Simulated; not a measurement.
# How the valence spectrum of Li₂Ga changes with photon energy

Li₂Ga, orthorhombic, space group Cmcm (No. 63), with a = 4.562 Å, b = 9.542 Å and c = 4.364 Å. An LDA calculation by the program (a plane-wave cutoff of 420 eV and 8 × 8 × 8 k-points); the density of states was taken on 12 × 12 × 12 k-points. Each shell's density of states is weighted with its atomic cross section and its angular factor (unpolarised light, analyser at 45°) and broadened (Gaussian of 0.2 eV, Lorentzian of 0.1 eV growing by 0.03 eV per eV of depth).

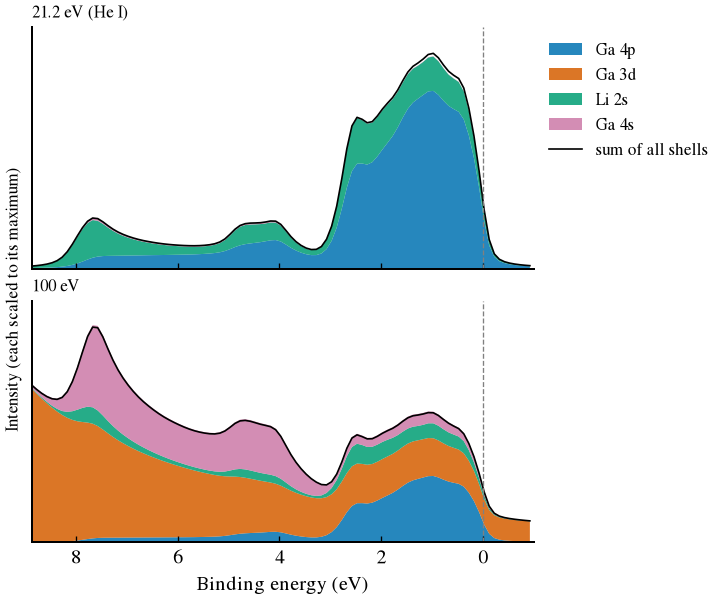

At 21.2 eV the plotted intensity is mostly Ga 4p (71 %) with Li 2s (27 %). At 100 eV the plotted intensity is a mix of Ga 3d (54 %), Ga 4s (23 %) and Ga 4p (16 %). The share of Ga 3d grows the most on going to the higher photon energy. Another strong line lies outside the plot: Ga 3d at 14.4 eV (with 100 eV photons). Measured levels of such inner shells lie deeper. With the lifetime broadening chosen here, its tail reaches into the plot and counts in the shares.

Kohn–Sham levels stand in for ionisation energies here, which is an approximation.

Measured cost: 14 s on 4 threads of Arm Neoverse V1, shared host (SCF, states at listed k-points, bands and DOS, LDA, Li2Ga, 6 atoms, k-mesh 8×8×8, cutoff 420 eV, dense mesh 12×12×12).
